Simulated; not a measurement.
## Tc of NbB2 (P6/mmm) from its phonons

What Tc do the phonons of NbB2 (P6/mmm) give, and how does it depend on μ*? The cell shown first is the database's, unrelaxed.

Calculated with an electronic-structure code; DFT PBEsol, scalar-relativistic, plane waves, PAW, in the first sound run; inputs show where later runs differ.

The database entry behind the starting cell differs from later determinations by our own check (an axis about 1.2 % long against later determinations), so it need not match the best structure at ambient conditions.

## (1) The structure

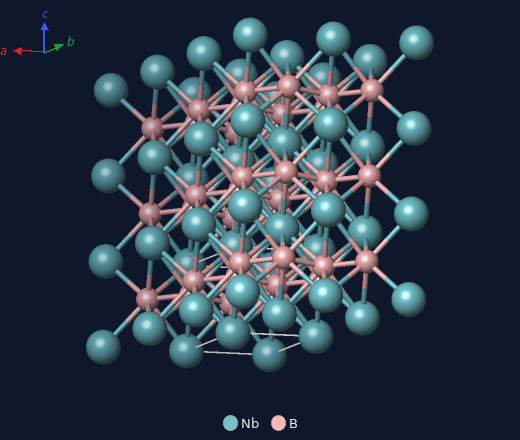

Start, viewed from a free direction; niobium teal, boron pink. 2×3×3 cells are drawn. Some periodic images of atoms are drawn too.

Coordinates:

```cif
data_structure
_symmetry_space_group_name_H-M 'P6/mmm'
_symmetry_Int_Tables_number 191
_cell_length_a 3.0860
_cell_length_b 3.0860
_cell_length_c 3.3060
_cell_angle_alpha 90.000
_cell_angle_beta 90.000
_cell_angle_gamma 120.000
_cell_volume 27.27
loop_
_atom_site_label
_atom_site_type_symbol
_atom_site_symmetry_multiplicity
_atom_site_Wyckoff_symbol
_atom_site_fract_x
_atom_site_fract_y
_atom_site_fract_z
_atom_site_occupancy
Nb1 Nb 1 a 0.00000 0.00000 0.00000 1
B1 B 2 d 0.33333 0.66667 0.50000 1
```

## (2) Resistivity: the database cell, unrelaxed

The run that gives the couplings also evaluates McMillan's and Allen and Dynes's formulas and, where asked, the Eliashberg equations, over a range of μ*.

The input, input.yaml:

```yaml
crystal:
  lattice:
    - [3.086, 0.0, 0.0]
    - [-1.543, 2.6725543961, 0.0]
    - [0.0, 0.0, 3.306]
  atoms:
    - { symbol: Nb, position: [0.0, 0.0, 0.0] }
    - { symbol: B, position: [0.3333333333, 0.6666666667, 0.5] }
    - { symbol: B, position: [0.6666666667, 0.3333333333, 0.5] }
kpoints:
  mp_grid: { grid: [9, 9, 6] }
hamiltonian:
  xc: pbesol
scf:
  occupations: { method: methfessel_paxton, width: 0.2 }
output:
  eigenvalues: true
phonons:
  method: dfpt
  qmesh: [3, 3, 2]
  temperatures: { t_max: 1000, t_step: 50 }
  qpath:
    path:
      - [[0.0, 0.0, 0.0], [0.5, 0.0, 0.0], [0.33333333, 0.33333333, 0.0], [0.0, 0.0, 0.0], [0.0, 0.0, 0.5], [0.5, 0.0, 0.5], [0.33333333, 0.33333333, 0.5], [0.0, 0.0, 0.5]]
      - [[0.5, 0.0, 0.5], [0.5, 0.0, 0.0]]
      - [[0.33333333, 0.33333333, 0.5], [0.33333333, 0.33333333, 0.0]]
    npoints: 10
  electrical_resistivity:
    mesh: [12, 12, 12]
    temperatures: [20.0, 50.0, 80.0, 100.0, 150.0, 200.0, 273.0, 300.0, 400.0, 500.0, 600.0, 800.0]
  superconductivity: { mesh: [12, 12, 12], eliashberg_equations: false }
```

Command:

```sh
$ dft run input.yaml --threads 8 --pin off --max-ram 16384MiB --backend cpu --events-out ev --progress --plain --runs-dir out
```

Numbers of over 12 decimals in the logs are rounded to 6 here.

The log of the run:

```text
Engine: dft, aarch64-unknown-linux-gnu
Pseudopotentials: kind: paw
Pseudopotential: Nb, paw, valence charge 13, recommended cutoff 420 eV (normal), Nb.paw
Pseudopotential: B, paw, valence charge 3, recommended cutoff 420 eV (normal), B.paw
Functional definition: PBEsol
  exchange = pbesol_x
  correlation = pbesol_c
Crystal: 3 atoms, lattice volume = 27.266 Å³
Basis set: ecut = 420 eV, 551 PW (Γ), exchange–correlation on 48×48×48 points (8 copies of the dense FFT grid, shifted against one another)
Bands: 14, of which v1, the nominal top of the filled ones, is band 10 counted from 1 (9 counted from 0)
Symmetry: 24 space group operations
k-points: 48 of 486
Non-local potential: Nb, projectors of the file, l = 0: 3, l = 1: 2, l = 2: 2, l = 3: 1
Non-local potential: B, projectors of the file, l = 0: 2, l = 1: 2, l = 2: 1
PAW form: soft (Blöchl's): semilocal exchange-correlation on the pseudo side does not see the compensation charge
PAW frozen core: Nb, regenerated for the run's functional, and the local potential with it (the file was generated under x = pbe(κ = 0.804, μ = 0.219515), c = pbe(β = 0.066725))
PAW frozen core: B, regenerated for the run's functional, and the local potential with it (the file was generated under x = pbe(κ = 0.804, μ = 0.219515), c = pbe(β = 0.066725))
PAW one-centre angular grid: Nb, 590 points (default); XC on 64 Gauss nodes
PAW one-centre angular grid: B, 110 points (default); XC on 64 Gauss nodes
Initial density: superposition of atomic densities (neutral atoms: chi_scale 0, normalization atom), corrected by the library's trained network
Initial wavefunctions: pseudopotential atomic-orbital guess
Functional: x = pbesol(κ = 0.804, μ = 0.123457), c = pbesol(β = 0.046)
SCF iter   1: F=—  HF=-4803.131780 eV  |F-HF|=—  |Δ(HF+E_count)|=         —  Δρ=5.24e-3  dr2=1.15e-2  ethr=1.77e-3  ⟨swp⟩=5.2  Hψ=3388  notcnv=0
preconditioner: auto → none  [metal: Δε(μ)=0.058 eV  Ē_g=9.445 eV  σ=0.200 eV  W_gap=0.23  n_scr=8 (ndim 8)  ℏωp=23.6 eV  f_vac=0.000  D(μ)=1.69/eV (n_scr^D=20)  sad-step TF]
SCF iter   2: F=—  HF=-4803.130309 eV  |F-HF|=—  |Δ(HF+E_count)|=   1.47e-3  S|Δr|=    0.00e0  Δρ=3.77e-3  dr2=6.74e-3  ethr=6.03e-5  ⟨swp⟩=1.0  Hψ=1056  notcnv=0
SCF iter   3: F=—  HF=-4803.128606 eV  |F-HF|=—  |Δ(HF+E_count)|=   1.70e-3  S|Δr|=    0.00e0  Δρ=8.91e-4  dr2=1.12e-4  ethr=3.55e-5  ⟨swp⟩=2.0  Hψ=886  notcnv=0
SCF iter   4: F=—  HF=-4803.128562 eV  |F-HF|=—  |Δ(HF+E_count)|=   4.44e-5  S|Δr|=    0.00e0  Δρ=2.29e-4  dr2=4.73e-6  ethr=5.91e-7  ⟨swp⟩=2.0  Hψ=1112  notcnv=0
SCF iter   5: F=—  HF=-4803.128562 eV  |F-HF|=—  |Δ(HF+E_count)|=   7.49e-7  S|Δr|=    0.00e0  Δρ=3.30e-5  dr2=2.12e-7  ethr=2.49e-8  ⟨swp⟩=2.8  Hψ=1072  notcnv=0
SCF iter   6: F=—  HF=-4803.128563 eV  |F-HF|=—  |Δ(HF+E_count)|=   6.27e-7  S|Δr|=    0.00e0  Δρ=1.06e-5  dr2=1.59e-8  ethr=1.12e-9  ⟨swp⟩=2.2  Hψ=1055  notcnv=0
SCF iter   7: F=—  HF=-4803.128563 eV  |F-HF|=—  |Δ(HF+E_count)|=   7.14e-9  S|Δr|=    0.00e0  Δρ=1.01e-6  dr2=8.39e-11  ethr=8.38e-11  ⟨swp⟩=2.0  Hψ=1116  notcnv=0
SCF iter   8: F=-4803.128563 eV  HF=-4803.128563 eV  |F-HF|=9.09e-13  |Δ(HF+E_count)|=  1.46e-11  S|Δr|=    0.00e0  Δρ=6.17e-8  dr2=2.91e-13  ethr=1.00e-12  ⟨swp⟩=5.9  Hψ=2710  notcnv=0
SCF 1 converged in 8 iterations: F = -4803.128563 eV  dr2 = 2.91e-13
  greatest PAW one-centre occupation: 0.998 electrons in one spin orbital (limit 2), on the Nb atom at site 0 (counted from 0), in its partial waves of l = 0
phonons: the bands overlap, so this run is a metal and interpolates without the dipole-dipole term. If the crystal is really an insulator or semiconductor, its LO-TO splitting is missing
NSCF: frozen V_eff on 48 k-points
NSCF: frozen V_eff on 100 k-points
DFPT response loops at q = (0, 0, 0) (fractional): preconditioner auto → Kerker (q_TF=auto, 2.569 Å⁻¹) (partly filled bands, converged f_vac=0.000); β = 1.00, the filter's whole step (`scf.mixing.beta` (0.50) is not read by the response loops under this deck's `scf.mixing.preconditioner`; to damp them name `kerker` or `kerker_dos`, under which they read `scf.mixing.beta`, and type it under 1.00, their step now; both keys bind the ground state too); Broyden in place of MSR1
NSCF: frozen V_eff on 200 k-points
DFPT response loops at q = (0, 0, -0.5) (fractional): mixed as the last ones told, above
NSCF: frozen V_eff on 360 k-points
DFPT response loops at q = (0, 0.333333, 0) (fractional): mixed as the last ones told, above
NSCF: frozen V_eff on 360 k-points
DFPT response loops at q = (0, 0.333333, -0.5) (fractional): mixed as the last ones told, above
NSCF: frozen V_eff on 360 k-points
DFPT response loops at q = (0.333333, 0.333333, 0) (fractional): mixed as the last ones told, above
NSCF: frozen V_eff on 360 k-points
DFPT response loops at q = (0.333333, 0.333333, -0.5) (fractional): mixed as the last ones told, above
SCF iter   1: F=—  HF=-4803.131780 eV  |F-HF|=—  |Δ(HF+E_count)|=         —  Δρ=5.24e-3  dr2=1.15e-2  ethr=1.77e-3  ⟨swp⟩=5.2  Hψ=3388  notcnv=0
SCF iter   2: F=—  HF=-4803.130309 eV  |F-HF|=—  |Δ(HF+E_count)|=   1.47e-3  S|Δr|=    0.00e0  Δρ=3.77e-3  dr2=6.74e-3  ethr=6.03e-5  ⟨swp⟩=1.0  Hψ=1056  notcnv=0
SCF iter   3: F=—  HF=-4803.128606 eV  |F-HF|=—  |Δ(HF+E_count)|=   1.70e-3  S|Δr|=    0.00e0  Δρ=8.91e-4  dr2=1.12e-4  ethr=3.55e-5  ⟨swp⟩=2.0  Hψ=886  notcnv=0
SCF iter   4: F=—  HF=-4803.128562 eV  |F-HF|=—  |Δ(HF+E_count)|=   4.44e-5  S|Δr|=    0.00e0  Δρ=2.29e-4  dr2=4.73e-6  ethr=5.91e-7  ⟨swp⟩=2.0  Hψ=1112  notcnv=0
SCF iter   5: F=—  HF=-4803.128562 eV  |F-HF|=—  |Δ(HF+E_count)|=   7.49e-7  S|Δr|=    0.00e0  Δρ=3.30e-5  dr2=2.12e-7  ethr=2.49e-8  ⟨swp⟩=2.8  Hψ=1072  notcnv=0
SCF iter   6: F=—  HF=-4803.128563 eV  |F-HF|=—  |Δ(HF+E_count)|=   6.27e-7  S|Δr|=    0.00e0  Δρ=1.06e-5  dr2=1.59e-8  ethr=1.12e-9  ⟨swp⟩=2.2  Hψ=1055  notcnv=0
SCF iter   7: F=—  HF=-4803.128563 eV  |F-HF|=—  |Δ(HF+E_count)|=   7.14e-9  S|Δr|=    0.00e0  Δρ=1.01e-6  dr2=8.39e-11  ethr=8.38e-11  ⟨swp⟩=2.0  Hψ=1116  notcnv=0
SCF iter   8: F=-4803.128563 eV  HF=-4803.128563 eV  |F-HF|=1.82e-12  |Δ(HF+E_count)|=  1.82e-11  S|Δr|=    0.00e0  Δρ=6.13e-8  dr2=2.78e-13  ethr=1.00e-12  ⟨swp⟩=3.0  Hψ=1508  notcnv=0
SCF 2 converged in 8 iterations: F = -4803.128563 eV  dr2 = 2.78e-13
NSCF: frozen V_eff on 133 k-points
SCF converged after 8 iterations
Stability not checked: this state was not tested for a lower state beside it, because cold or Methfessel-Paxton smearing, or corrected tetrahedra, fill the levels in a way that the test cannot read (fill_not_monotonic; see scf.lower_state_search)
Free energy (F): -4803.128563 eV
Harris-Foulkes:  -4803.128563 eV  (|F-HF|=9.09e-13)
[...]
500.00      2.4503e1              no      2.6260e1      2.6260e1      2.0988e1        2.5896e1          2.5134e1
    600.00      3.0008e1              no      3.2169e1      3.2169e1      2.5687e1        3.1671e1          3.0766e1
    800.00      4.0704e1              no      4.3639e1      4.3639e1      3.4833e1        4.3054e1          4.1714e1
  mean free path at 20 K (of a tensor a third of its trace): 55080 nm by what each carries, 24768 by the Fermi surface alone
  Hall coefficient in a weak field at 20 K (a third of the trace): -2.587e-10 m³/C (how far it moves between the two finest meshes is not known); by each state's relaxation time: -3.704e-10 m³/C; by a constant relaxation time: -1.103e-10 m³/C
  mean free path at 50 K (of a tensor a third of its trace): 312 nm by what each carries, 222 by the Fermi surface alone
  Hall coefficient in a weak field at 50 K (a third of the trace): -1.420e-10 m³/C (how far it moves between the two finest meshes is not known); by each state's relaxation time: -1.473e-10 m³/C; by a constant relaxation time: -1.100e-10 m³/C
  mean free path at 80 K (of a tensor a third of its trace): 66.9 nm by what each carries, 52.8 by the Fermi surface alone
  Hall coefficient in a weak field at 80 K (a third of the trace): -1.168e-10 m³/C (how far it moves between the two finest meshes is not known); by each state's relaxation time: -1.168e-10 m³/C; by a constant relaxation time: -1.098e-10 m³/C
  mean free path at 100 K (of a tensor a third of its trace): 38.6 nm by what each carries, 31.7 by the Fermi surface alone
  Hall coefficient in a weak field at 100 K (a third of the trace): -1.099e-10 m³/C (how far it moves between the two finest meshes is not known); by each state's relaxation time: -1.090e-10 m³/C; by a constant relaxation time: -1.097e-10 m³/C
  mean free path at 150 K (of a tensor a third of its trace): 17.5 nm by what each carries, 15.0 by the Fermi surface alone
  Hall coefficient in a weak field at 150 K (a third of the trace): -1.026e-10 m³/C (how far it moves between the two finest meshes is not known); by each state's relaxation time: -1.009e-10 m³/C; by a constant relaxation time: -1.095e-10 m³/C
  mean free path at 200 K (of a tensor a third of its trace): 10.9 nm by what each carries, 9.51 by the Fermi surface alone
  Hall coefficient in a weak field at 200 K (a third of the trace): -9.946e-11 m³/C (how far it moves between the two finest meshes is not known); by each state's relaxation time: -9.757e-11 m³/C; by a constant relaxation time: -1.095e-10 m³/C
  mean free path at 273 K (of a tensor a third of its trace): 6.87 nm by what each carries, 6.10 by the Fermi surface alone
  Hall coefficient in a weak field at 273 K (a third of the trace): -9.692e-11 m³/C (how far it moves between the two finest meshes is not known); by each state's relaxation time: -9.506e-11 m³/C; by a constant relaxation time: -1.096e-10 m³/C
  mean free path at 300 K (of a tensor a third of its trace): 6.03 nm by what each carries, 5.38 by the Fermi surface alone
  Hall coefficient in a weak field at 300 K (a third of the trace): -9.634e-11 m³/C (how far it moves between the two finest meshes is not known); by each state's relaxation time: -9.452e-11 m³/C; by a constant relaxation time: -1.097e-10 m³/C
  mean free path at 400 K (of a tensor a third of its trace): 4.16 nm by what each carries, 3.74 by the Fermi surface alone
  Hall coefficient in a weak field at 400 K (a third of the trace): -9.535e-11 m³/C (how far it moves between the two finest meshes is not known); by each state's relaxation time: -9.361e-11 m³/C; by a constant relaxation time: -1.102e-10 m³/C
  mean free path at 500 K (of a tensor a third of its trace): 3.19 nm by what each carries, 2.88 by the Fermi surface alone
  Hall coefficient in a weak field at 500 K (a third of the trace): -9.542e-11 m³/C (how far it moves between the two finest meshes is not known); by each state's relaxation time: -9.374e-11 m³/C; by a constant relaxation time: -1.108e-10 m³/C
  mean free path at 600 K (of a tensor a third of its trace): 2.60 nm by what each carries, 2.36 by the Fermi surface alone
  Hall coefficient in a weak field at 600 K (a third of the trace): -9.605e-11 m³/C (how far it moves between the two finest meshes is not known); by each state's relaxation time: -9.440e-11 m³/C; by a constant relaxation time: -1.114e-10 m³/C
  mean free path at 800 K (of a tensor a third of its trace): 1.92 nm by what each carries, 1.74 by the Fermi surface alone
  Hall coefficient in a weak field at 800 K (a third of the trace): -9.821e-11 m³/C (how far it moves between the two finest meshes is not known); by each state's relaxation time: -9.654e-11 m³/C; by a constant relaxation time: -1.125e-10 m³/C
  the resistivity times a path that all electrons share, by the Fermi surface of the deck's mesh alone (a third of the trace): 7.096e-16 Ω·m²
  not converged in the mesh (λ; λ_tr; the resistivity at 20 K by 54.37 %; the resistivity at 50 K by 80.99 %; the resistivity at 80 K by 83.01 %; the resistivity at 100 K by 82.60 %; the resistivity at 150 K by 80.73 %; the resistivity at 200 K by 78.95 %; the resistivity at 273 K by 77.10 %; the resistivity at 300 K by 76.60 %; the resistivity at 400 K by 75.29 %; the resistivity at 500 K by 74.47 %; the resistivity [...]
  vibrations of 18 cells: unjudged by the run; compare a larger repeat
  the changes of the potential over all sites missed a rigid shift's by 0.00 % (the site terms' by 0.05 %)
  between the force constants' wavevectors the phonons are obtained by Fourier interpolation alone: along a vector of fewer than three repeats the shortest translation of the supercell is 6.612 Å, and under 7.500 Å the phonon self-energy is left out by default: enlarge phonons.supercell (under dfpt, phonons.qmesh)
--- Superconductivity: potentials and phonons of a 3×3×2 supercell ---
  pairing by harmonic phonons, in the closed forms alone; spin fluctuations are left out, and so is spin–orbit coupling
           mesh         λ    ħω_log (meV)  μ* declared at (meV)
       12×12×12    0.8537          25.120               40.213
          6×6×6    1.0330          23.186               38.119
          3×3×3    1.2189          22.891               33.438
  λ by the species' shares of the modes' patterns: Nb 0.6394, B 0.2143
  transition temperature on the deck's mesh (K), isotropic and anisotropic, restricted to the Fermi surface (FSR) and over the full bandwidth (FBW), and the last with the density of states resolved in a narrower window:
        μ*   McMillan   Allen–Dynes      iso. FSR      iso. FBW    aniso. FSR    aniso. FBW  narrow window
      0.08     17.403        18.565             -             -             -             -              -
      0.10     15.512        16.442             -             -             -             -              -
      0.12     13.681        14.424             -             -             -             -              -
      0.13     12.793        13.454             -             -             -             -              -
      0.14     11.923        12.512             -             -             -             -              -
      0.16     10.248        10.712             -             -             -             -              -
      0.20      7.196         7.474             -             -             -             -              -
  not judged without the Eliashberg equations: between neighbouring meshes, the two finest first, λ moves by 21.01 % and 18.00 %
  vibrations of 18 cells: unjudged by the run; compare a larger repeat
  the changes of the potential over all sites missed a rigid shift's by 0.00 % (the site terms' by 0.05 %)
  between the force constants' wavevectors the phonons are obtained by Fourier interpolation alone: along a vector of fewer than three repeats the shortest translation of the supercell is 6.612 Å, and under 7.500 Å the phonon self-energy is left out by default: enlarge phonons.supercell (under dfpt, phonons.qmesh)
[key lines of the parts left out:]
Fermi energy:    18.633502 eV
```

The job ended after 40 s (8 threads of Arm Neoverse V2, shared host; peak memory 0.72 GiB).

This step gave:

| Property | Result |
| --- | --- |
| volume per atom | 9.089 Å³ |
| metallic on mesh | yes |
| gap on the k-mesh | 0 eV |
| zero point energy | 0.2604 eV/cell |
| share of imaginary modes in the plain interpolation between solved wavevectors | 0 |
| highest frequency, solved or plainly interpolated | 831.7 cm⁻¹ |
| Debye temperature (second moment) | 965 K |
| resistivity at 300 K | 13.14 μΩ cm, mean of the axes |
| coupling constant λ | 0.8537 |
| density of states at the Fermi level | 0.4909 states/eV a spin and cell |
| log mean phonon energy ħω_log | 25.12 meV |
| transport coupling constant λ_tr | 0.7933, 0.7933, 0.8687 (xx, yy, zz) |
| Drude plasma energy | 7.39, 7.39, 8.551 eV (xx, yy, zz) |
| resistivity times mean free path | 7.779, 7.779, 5.731 × 10⁻¹⁶ Ω m² (xx, yy, zz) |
| second-moment phonon energy ħω₂ | 40.21 meV |

Transition temperatures:

| μ* | McMillan Tc (K) | Allen–Dynes Tc (K) |
| --- | --- | --- |
| 0.08 | 17.4 | 18.6 |
| 0.1 | 15.5 | 16.4 |
| 0.12 | 13.7 | 14.4 |
| 0.13 | 12.8 | 13.5 |
| 0.14 | 11.9 | 12.5 |
| 0.16 | 10.2 | 10.7 |
| 0.2 | 7.2 | 7.47 |

(Continued in part 2 of 2.)

[Logs are printed without paths, hosts, clocks, repeated set-up lines and the standing remarks that a program may print on its own settings, such as how far it seeks lower states.]

[Hosts, paths, dates, database ids (printed as entryN), source tags and the programs' standing remarks are cut or masked in the printed files.]
